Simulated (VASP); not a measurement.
# Hf2InC under strain, part 4 of 4

Aim: follow the pressure of Hf2InC through compression, expansion and shear. All runs use PBEsol. Left out of this account: 1 further run (self-consistent run: a reference on another mesh). The start is a computed cell from the Materials Project.

VASP 6.6.1; PBEsol; plane waves and PAW (Hf_pv, In_d, C).

Still holding for the runs below: Spin-orbit coupling is off here; with elements this heavy it splits and shifts levels by tenths of an eV or more.

So far, pressure (GPa): step 2 (bands, cell as listed) -2.93; step 3 (cell volume +4.0 %) -8.35; step 4 (cell volume +8.0 %) -12.7; step 5 (bands, sheared, principal strains -1.0, +0.4, +0.5 %) -2.86; step 6 (cell volume -4.0 %) 3.76.

**7. Bands, volume times 0.92**

The cell is scaled evenly once more. A prediction first. A parabola through the 4 pressures of evenly scaled cells so far, P = -2.91 -151.0 t +304 t² GPa with t = ln(V/V₁) and V₁ the volume at scale 1, gives 11.79 GPa at t = -0.0834.

INCAR

```
SYSTEM = Hf2InC
PREC = Accurate
ENCUT = 520
EDIFF = 1E-06
NELM = 100
ISMEAR = -1
SIGMA = 0.05
LREAL = .FALSE.
ALGO = Normal
GGA = PS
NBANDS = 57
LASPH = .TRUE.
LORBIT = 11
LWAVE = .FALSE.
LCHARG = .FALSE.
KPAR = 8
```

POSCAR

```
Hf2InC
1.0
    3.2193359598      0.0000000000      0.0000000000
   -1.6096679799      2.7880267245      0.0000000000
    0.0000000000      0.0000000000     14.3684325124
Hf In C
4 2 2
Direct
    0.6666666700      0.3333333300      0.5822616500
    0.3333333300      0.6666666700      0.0822616500
    0.3333333300      0.6666666700      0.4177383500
    0.6666666700      0.3333333300      0.9177383500
    0.6666666700      0.3333333300      0.2500000000
    0.3333333300      0.6666666700      0.7500000000
    0.0000000000      0.0000000000      0.5000000000
    0.0000000000      0.0000000000      0.0000000000
```

KPOINTS

```
Automatic mesh
0
Gamma
10 10 2
0 0 0
```

KPOINTS_OPT

```
Line mode
12
Line-mode
Reciprocal
  0.00000000   0.00000000   0.00000000 GAMMA
  0.50000000   0.00000000   0.00000000 M

  0.50000000   0.00000000   0.00000000 M
  0.33333333   0.33333333   0.00000000 K

  0.33333333   0.33333333   0.00000000 K
  0.00000000   0.00000000   0.00000000 GAMMA

  0.00000000   0.00000000   0.00000000 GAMMA
  0.00000000   0.00000000   0.50000000 A

  0.00000000   0.00000000   0.50000000 A
  0.50000000   0.00000000   0.50000000 L

  0.50000000   0.00000000   0.50000000 L
  0.33333333   0.33333333   0.50000000 H

  0.33333333   0.33333333   0.50000000 H
  0.00000000   0.00000000   0.50000000 A

  0.50000000   0.00000000   0.50000000 L
  0.50000000   0.00000000   0.00000000 M

  0.33333333   0.33333333   0.00000000 K
  0.33333333   0.33333333   0.50000000 H
```

Potentials, in the order of the species: Hf_pv, In_d and C (PBE family, release 64).

Command:

```
> mpirun -np 8 vasp_std
```

Log:

```text
[... set-up lines as in an earlier step ...]
 entering main loop
       N       E                     dE             d eps       ncg     rms          rms(c)
DAV:   1     0.682109176868E+03    0.68211E+03   -0.34800E+04  3216   0.155E+03
DAV:   2     0.114697821063E+02   -0.67064E+03   -0.62569E+03  3288   0.447E+02
DAV:   3    -0.768477143115E+02   -0.88317E+02   -0.83276E+02  3688   0.141E+02
DAV:   4    -0.827593992835E+02   -0.59117E+01   -0.58152E+01  4280   0.337E+01
DAV:   5    -0.829996214805E+02   -0.24022E+00   -0.23965E+00  4448   0.687E+00    0.126E+02
DAV:   6    -0.731352953827E+02    0.98643E+01   -0.24632E+01  4262   0.216E+01    0.732E+01
DAV:   7    -0.733555038402E+02   -0.22021E+00   -0.69566E+00  3691   0.867E+00    0.205E+01
DAV:   8    -0.732753547098E+02    0.80149E-01   -0.54548E-01  4006   0.310E+00    0.431E+00
DAV:   9    -0.732568213832E+02    0.18533E-01   -0.96316E-02  3908   0.143E+00    0.155E+00
DAV:  10    -0.732560375521E+02    0.78383E-03   -0.17188E-02  4211   0.614E-01    0.563E-01
DAV:  11    -0.732559858022E+02    0.51750E-04   -0.21115E-03  4406   0.225E-01    0.489E-01
DAV:  12    -0.732559612540E+02    0.24548E-04   -0.15853E-04  4093   0.512E-02    0.314E-01
DAV:  13    -0.732559329815E+02    0.28273E-04   -0.24483E-04  3995   0.568E-02    0.104E-01
DAV:  14    -0.732559285823E+02    0.43993E-05   -0.26384E-05  3738   0.190E-02    0.562E-02
DAV:  15    -0.732559268065E+02    0.17758E-05   -0.10937E-05  3490   0.882E-03    0.196E-02
DAV:  16    -0.732559269580E+02   -0.15147E-06   -0.11024E-06  2558   0.386E-03
   1 F= -.73255927E+02 E0= -.73247031E+02  d E =-.177915E-01
 Start KPOINTS_OPT (optional k-point list driver)
k-point batch [1-28\108]
       N       E                     dE             ncg
DAV:   1     0.402516864237E+04   -0.58025E+05     3224
DAV:   2    -0.141750019684E+05   -0.18200E+05     3208
DAV:   3    -0.164434780747E+05   -0.22685E+04     3654
DAV:   4    -0.165904559992E+05   -0.14698E+03     4192
DAV:   5    -0.165966260011E+05   -0.61700E+01     4416
DAV:   6    -0.165968600796E+05   -0.23408E+00     4736
DAV:   7    -0.165968637435E+05   -0.36639E-02     4656
DAV:   8    -0.165968638173E+05   -0.73775E-04     4560
DAV:   9    -0.165968638185E+05   -0.12593E-05     2912
DAV:  10    -0.165968638188E+05   -0.27915E-06     2528
[...]
k-point batch [85-108\108]
       N       E                     dE             ncg
DAV:   1     0.431190305481E+04   -0.65926E+05     2776
DAV:   2    -0.113298948513E+05   -0.15642E+05     2784
DAV:   3    -0.133338517763E+05   -0.20040E+04     3069
DAV:   4    -0.134607951134E+05   -0.12694E+03     3600
DAV:   5    -0.134663948395E+05   -0.55997E+01     3832
DAV:   6    -0.134665348411E+05   -0.14000E+00     4048
DAV:   7    -0.134665372825E+05   -0.24414E-02     3960
DAV:   8    -0.134665373364E+05   -0.53934E-04     3872
DAV:   9    -0.134665373375E+05   -0.11005E-05     2464
DAV:  10    -0.134665373378E+05   -0.24410E-06     2144
```

Wall time 2 min (8 MPI ranks of AMD EPYC 7R43, shared host); peak memory 3.6 GiB; 15 min of CPU time.

From OUTCAR (step 7):

```text
   ENCUT  =  520.0 eV  38.22 Ry    6.18 a.u.   5.99  5.99 26.72*2*pi/ulx,y,z

   NELECT =      74.0000    total number of electrons

 E-fermi :   7.1085

 k-point     1 :       0.0000    0.0000    0.0000
  band No.  band energies     occupation
    ...
     30       4.0621      2.00000
     31       4.0862      2.00000
     32       4.0862      2.00000
     33       4.4242      2.00000
     34       5.3302      2.00000
     35       7.7517      0.00001
     36       8.2339      0.00000
     37       8.4336      0.00000
     38       8.4336      0.00000
     39       8.4477      0.00000
    ...

  Total        9.3386942      9.3386942     10.3578485      0.0000000      0.0000000      0.0000000
  in kB      116.0176629    116.0176629    128.6789512      0.0000000      0.0000000      0.0000000
  external PRESSURE =     120.2380923 kB  Pullay stress =       0.0000000 kB

 POSITION                                       TOTAL-FORCE (eV/Angst)
 -----------------------------------------------------------------------------------
      1.60967      0.92934      8.36619         0.000000      0.000000      0.780897
     -0.00000      1.85868      1.18197        -0.000000     -0.000000      0.780897
     -0.00000      1.85868      6.00225        -0.000000     -0.000000     -0.780897
      1.60967      0.92934     13.18646         0.000000      0.000000     -0.780897
      1.60967      0.92934      3.59211         0.000000     -0.000000      0.000000
     -0.00000      1.85868     10.77632        -0.000000     -0.000000      0.000000
      0.00000      0.00000      7.18422         0.000000     -0.000000      0.000000
      0.00000      0.00000      0.00000        -0.000000     -0.000000      0.000000
 -----------------------------------------------------------------------------------
    total drift:                               -0.000007      0.000004     -0.000000

  FREE ENERGIE OF THE ION-ELECTRON SYSTEM (eV)
  ---------------------------------------------------
  free  energy   TOTEN  =       -73.2559269580 eV

  energy  without entropy=      -73.2381354297  energy(sigma->0) =      -73.24703119

[... 5 parts as in an earlier step ...]

[... 11 further parts left out ...]
```

Numbers from this step:

- free energy (TOTEN): -73.2559 eV
- energy at zero smearing: -73.2470 eV
- Fermi energy: 7.109 eV
- pressure: 12.02 GPa

Electronic bands along the path, in eV, zero at the Fermi level; # counts the bands kept:

```
    point    #11    #12    #13    #14    #15   #16   #17   #18
        Γ   0.64   1.13   1.33   1.33   1.34  1.34  3.19  3.19
        M  -1.82  -1.71  -0.88  -0.86   2.35  3.27  3.43  3.83
        K  -1.02  -1.02  -1.00  -1.00  -0.04  1.66  1.92  1.92
        Γ   0.64   1.13   1.33   1.33   1.34  1.34  3.19  3.19
        A   0.92   0.92   1.33   1.33   1.33  1.33  3.30  3.30
        L  -1.75  -1.75  -0.87  -0.87   2.88  2.88  3.56  3.56
        H  -1.25  -1.25  -0.78  -0.78   0.71  0.71  1.84  1.84
        A   0.92   0.92   1.33   1.33   1.33  1.33  3.30  3.30
jump to L  -1.75  -1.75  -0.87  -0.87   2.88  2.88  3.56  3.56
        M  -1.82  -1.71  -0.88  -0.86   2.35  3.27  3.43  3.83
jump to K  -1.02  -1.02  -1.00  -1.00  -0.04  1.66  1.92  1.92
        H  -1.25  -1.25  -0.78  -0.78   0.71  0.71  1.84  1.84
```

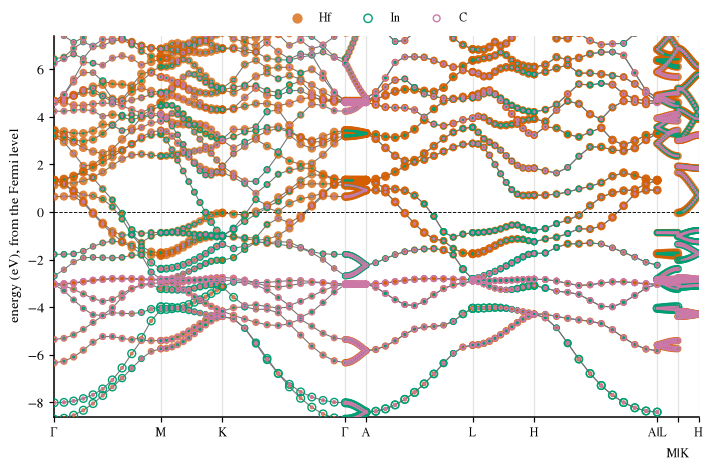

Electronic bands along the path; dots are coloured as in the legend, and their area grows with the weight.

Force by atom:

```
atom  x (eV/Å)  y (eV/Å)  z (eV/Å)   size
 Hf1     0.000     0.000     0.781  0.781
 Hf2     0.000     0.000     0.781  0.781
 Hf3     0.000     0.000    -0.781  0.781
 Hf4     0.000     0.000    -0.781  0.781
 In5     0.000     0.000     0.000  0.000
 In6     0.000     0.000     0.000  0.000
  C7     0.000     0.000     0.000  0.000
  C8     0.000     0.000     0.000  0.000
```

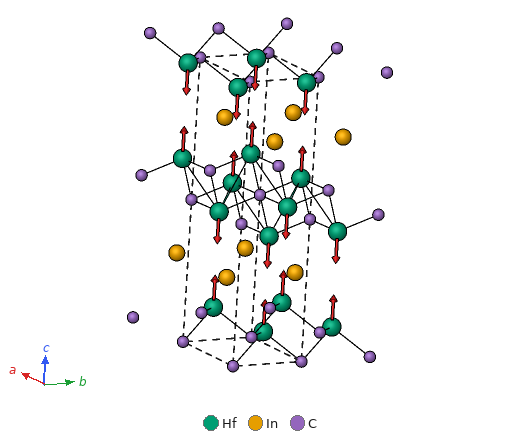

Force as arrows, the longest 0.781 eV/Å. Bonds to atoms that aren't drawn are left out. 2×2×1 cells are drawn. Some periodic images of atoms are drawn too.

 The pressure is 12.02 GPa. The parabola predicted 11.79 GPa, -0.23 GPa off.

**8. Bands, atoms displaced by up to 0.05 Å**

The atoms are moved off their sites at random, as a crude picture of disorder.

INCAR is that of step 7.

POSCAR

```
Hf2InC
1.0
    3.3100688318      0.0000000000      0.0000000000
   -1.6550344159      2.8666036966      0.0000000000
    0.0000000000      0.0000000000     14.7733884300
Hf In C
4 2 2
Direct
    0.6674220000      0.3260770000      0.5827670000
    0.3376510000      0.6649460000      0.0845290000
    0.3350750000      0.6638960000      0.4190360000
    0.6603960000      0.3176760000      0.9174900000
    0.6768150000      0.3405010000      0.2501200000
    0.3447430000      0.6791460000      0.7522420000
    0.0067560000      0.0022450000      0.5013830000
   -0.0024300000     -0.0001640000     -0.0008650000
```

KPOINTS is that of step 7.

KPOINTS_OPT is that of step 7.

Command:

```
> mpirun -np 8 vasp_std
```

Log:

```text
[... set-up lines as in an earlier step ...]
 entering main loop
       N       E                     dE             d eps       ncg     rms          rms(c)
DAV:   1     0.661241806493E+03    0.66124E+03   -0.34535E+04 11904   0.151E+03
DAV:   2     0.602577111857E+01   -0.65522E+03   -0.61228E+03 12072   0.433E+02
DAV:   3    -0.768302666467E+02   -0.82856E+02   -0.78009E+02 13876   0.136E+02
DAV:   4    -0.825344837977E+02   -0.57042E+01   -0.56073E+01 16024   0.326E+01
DAV:   5    -0.827754225577E+02   -0.24094E+00   -0.24044E+00 16512   0.677E+00    0.109E+02
DAV:   6    -0.734333917182E+02    0.93420E+01   -0.24352E+01 15767   0.201E+01    0.640E+01
DAV:   7    -0.736014716962E+02   -0.16808E+00   -0.67729E+00 13873   0.895E+00    0.187E+01
DAV:   8    -0.735870617572E+02    0.14410E-01   -0.15114E+00 15461   0.424E+00    0.426E+00
DAV:   9    -0.736545216817E+02   -0.67460E-01   -0.25879E+00 16374   0.404E+00    0.370E+00
DAV:  10    -0.735016114795E+02    0.15291E+00   -0.78065E-01 16644   0.229E+00    0.151E+00
DAV:  11    -0.735014691261E+02    0.14235E-03   -0.15469E-01 15900   0.131E+00    0.682E-01
DAV:  12    -0.734977687365E+02    0.37004E-02   -0.45827E-02 15535   0.688E-01    0.555E-01
DAV:  13    -0.734976470463E+02    0.12169E-03   -0.37281E-03 14813   0.224E-01    0.472E-01
DAV:  14    -0.734976003679E+02    0.46678E-04   -0.62182E-04 15424   0.105E-01    0.257E-01
DAV:  15    -0.734975204197E+02    0.79948E-04   -0.67753E-04 16871   0.117E-01    0.980E-02
DAV:  16    -0.734975207190E+02   -0.29928E-06   -0.10546E-04 14168   0.445E-02    0.737E-02
DAV:  17    -0.734975214113E+02   -0.69224E-06   -0.68382E-06 14527   0.117E-02
   1 F= -.73497521E+02 E0= -.73488135E+02  d E =-.187734E-01
 Start KPOINTS_OPT (optional k-point list driver)
k-point batch [1-104\108]
       N       E                     dE             ncg
DAV:   1     0.806739322885E+04   -0.18080E+06    11920
DAV:   2    -0.587806922319E+05   -0.66848E+05    11992
DAV:   3    -0.670100561494E+05   -0.82294E+04    13890
DAV:   4    -0.675580211059E+05   -0.54796E+03    15536
DAV:   5    -0.675820312010E+05   -0.24010E+02    16680
DAV:   6    -0.675828021099E+05   -0.77091E+00    17683
DAV:   7    -0.675828163506E+05   -0.14241E-01    17311
DAV:   8    -0.675828166592E+05   -0.30858E-03    17051
DAV:   9    -0.675828166648E+05   -0.55905E-05    11182
DAV:  10    -0.675828166659E+05   -0.10500E-05     9470
DAV:  11    -0.675828166663E+05   -0.47720E-06     8773
k-point batch [105-108\108]
       N       E                     dE             ncg
DAV:   1     0.189027887514E+06   -0.11395E+05      456
DAV:   2     0.186500682841E+06   -0.25272E+04      456
DAV:   3     0.186188472388E+06   -0.31221E+03      508
DAV:   4     0.186167688065E+06   -0.20784E+02      584
DAV:   5     0.186166651365E+06   -0.10367E+01      624
DAV:   6     0.186166611157E+06   -0.40208E-01      704
DAV:   7     0.186166610693E+06   -0.46400E-03      656
DAV:   8     0.186166610678E+06   -0.14475E-04      664
DAV:   9     0.186166610678E+06   -0.28516E-06      384
```

Elapsed: 4.6 min, on 8 MPI ranks; peak memory 8.9 GiB.

OUTCAR, selected parts (step 8):

```text
   NELECT =      74.0000    total number of electrons

 E-fermi :   6.4025

 k-point     1 :       0.0000    0.0000    0.0000
  band No.  band energies     occupation
    ...
     30       3.5204      2.00000
     31       3.6427      2.00000
     32       3.6626      2.00000
     33       3.7205      2.00000
     34       4.7170      2.00000
     35       6.8508      0.00026
     36       7.4210      0.00000
     37       7.6184      0.00000
     38       7.6310      0.00000
     39       7.6730      0.00000
    ...

  Total       -2.7341012     -2.7558544     -2.5832458     -0.0053758     -0.2408729     -0.1379987
  in kB      -31.2493053    -31.4979334    -29.5251092     -0.0614427     -2.7530473     -1.5772504
  external PRESSURE =     -30.7574493 kB  Pullay stress =       0.0000000 kB

 POSITION                                       TOTAL-FORCE (eV/Angst)
 -----------------------------------------------------------------------------------
      1.66954      0.93473      8.60944         0.023740      0.262511      0.108910
      0.01714      1.90614      1.24878        -0.179490     -0.016490     -0.798203
      0.01035      1.90313      6.19058         0.076083      0.103806      0.003816
      1.66019      0.91065     13.55444        -0.073443      0.463383      0.507904
      1.67676      0.97608      3.69512        -0.020588     -0.048900      0.187056
      0.01711      1.94684     11.11316        -0.015783     -0.129603     -0.266405
      0.01865      0.00644      7.40713        -0.093441     -0.299944     -0.096533
      1.64726      2.86613     14.76061         0.282921     -0.334763      0.353456
 -----------------------------------------------------------------------------------
    total drift:                               -0.000304      0.000118     -0.000969

  FREE ENERGIE OF THE ION-ELECTRON SYSTEM (eV)
  ---------------------------------------------------
  free  energy   TOTEN  =       -73.4975214113 eV

  energy  without entropy=      -73.4787479727  energy(sigma->0) =      -73.48813469

[... 5 parts as in an earlier step ...]

[... 12 further parts left out ...]
```

This step gave:

```yaml
electronic_steps: 17
irreducible_k_points: 104
symmetry_operations: 1
free_energy_toten: -73.4975 eV
energy_at_zero_smearing: -73.4881 eV
fermi_energy: 6.402 eV
pressure: -3.076 GPa
```

Electronic bands along the path, in eV, zero at the Fermi level; # counts the bands kept:

```
    point    #11    #12    #13    #14    #15   #16   #17   #18
        Γ   0.45   1.02   1.22   1.23   1.27  1.31  2.84  2.94
        M  -1.67  -1.57  -0.94  -0.90   2.03  2.98  3.07  3.35
        K  -1.04  -1.03  -1.01  -1.00  -0.02  1.51  1.70  1.76
        Γ   0.45   1.02   1.22   1.23   1.27  1.31  2.84  2.94
        A   0.70   0.87   1.22   1.23   1.27  1.31  2.90  2.99
        L  -1.61  -1.59  -0.94  -0.90   2.51  2.56  3.21  3.28
        H  -1.21  -1.20  -0.84  -0.83   0.60  0.72  1.65  1.69
        A   0.70   0.87   1.22   1.23   1.27  1.31  2.90  2.99
jump to L  -1.61  -1.59  -0.94  -0.90   2.51  2.56  3.21  3.28
        M  -1.67  -1.57  -0.94  -0.90   2.03  2.98  3.07  3.35
jump to K  -1.04  -1.03  -1.01  -1.00  -0.02  1.51  1.70  1.76
        H  -1.21  -1.20  -0.84  -0.83   0.60  0.72  1.65  1.69
```

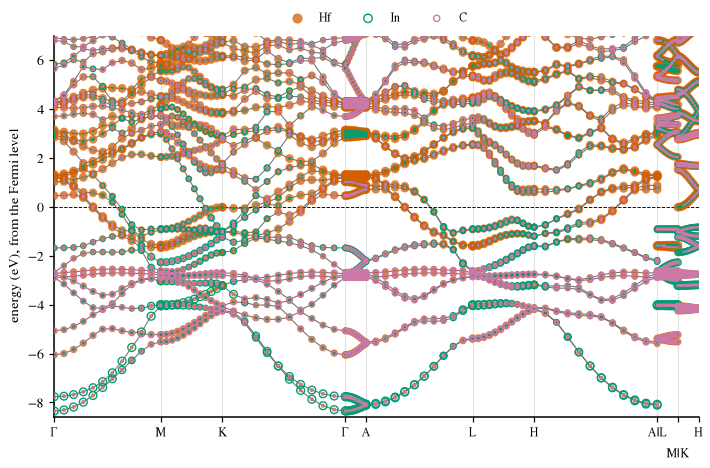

Electronic bands along the path; dots are coloured as in the legend, and their area grows with the weight.

Force by atom:

```
atom  x (eV/Å)  y (eV/Å)  z (eV/Å)   size
 Hf1     0.024     0.263     0.109  0.285
 Hf2    -0.179    -0.016    -0.798  0.818
 Hf3     0.076     0.104     0.004  0.129
 Hf4    -0.073     0.463     0.508  0.691
 In5    -0.021    -0.049     0.187  0.194
 In6    -0.016    -0.130    -0.266  0.297
  C7    -0.093    -0.300    -0.097  0.329
  C8     0.283    -0.335     0.353  0.563
```

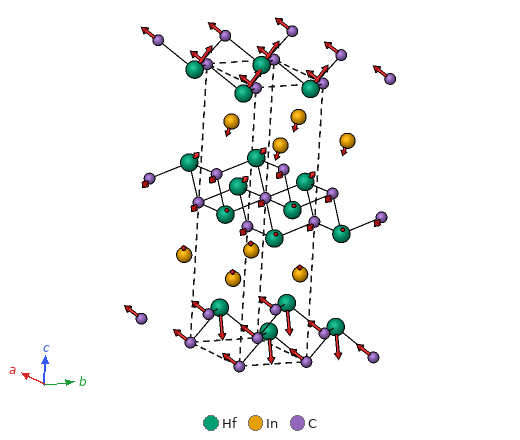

Force as arrows, the longest 0.818 eV/Å. Bonds to atoms that aren't drawn are left out. 2×2×1 cells are drawn. Some periodic images of atoms are drawn too.

 The pressure is -3.08 GPa, and the symmetry operations fall from 24 to 1.

**9. Side by side**

```
                                         cell     mesh  pressure (GPa)  gap (eV)
                               cell as listed  10×10×2           -2.93      none
                            volume times 1.04  10×10×2           -8.35      none
                            volume times 1.08  10×10×2          -12.74      none
sheared, principal strains -1.0, +0.4, +0.5 %  10×10×2           -2.86      none
                            volume times 0.96  10×10×2            3.76      none
                            volume times 0.92  10×10×2           12.02      none
              atoms displaced by up to 0.05 Å  10×10×2           -3.08      none
```

**10. What came out**

| Property | Result |
| --- | --- |
| pressure, cell as listed | -2.93 GPa |
| pressure, volume times 1.04 | -8.35 GPa |
| pressure, volume times 1.08 | -12.7 GPa |
| pressure, sheared, principal strains -1.0, +0.4, +0.5 % | -2.86 GPa |
| pressure, volume times 0.96 | 3.76 GPa |
| pressure, volume times 0.92 | 12.0 GPa |
| pressure, atoms displaced by up to 0.05 Å | -3.08 GPa |
| bulk modulus at the listed volume, shape and positions held | 152 GPa |

The slope of pressure against ln V at the listed volume gives a bulk modulus of 152 GPa at fixed shape and positions, an upper bound since the atoms bear forces. The atoms were not relaxed in the changed cells. Spin-orbit coupling is left out, and with elements this heavy it would split and shift bands near the Fermi level.

[Lines on the potential files, build, host, timing and source positions are cut from VASP's logs without a mark.]

[Logs are printed without paths, hosts, clocks, repeated set-up lines and the standing remarks that a program may print on its own settings, such as how far it seeks lower states.]

[Hosts, paths, dates, database ids (printed as entryN), source tags and the programs' standing remarks are cut or masked in the printed files.]

[A measured line is paired with the nearest computed mode of its activity, which favours agreement.]

[In band tables of VASP the shares of atoms and orbitals are scaled to a sum of 1 inside the atoms' spheres.]
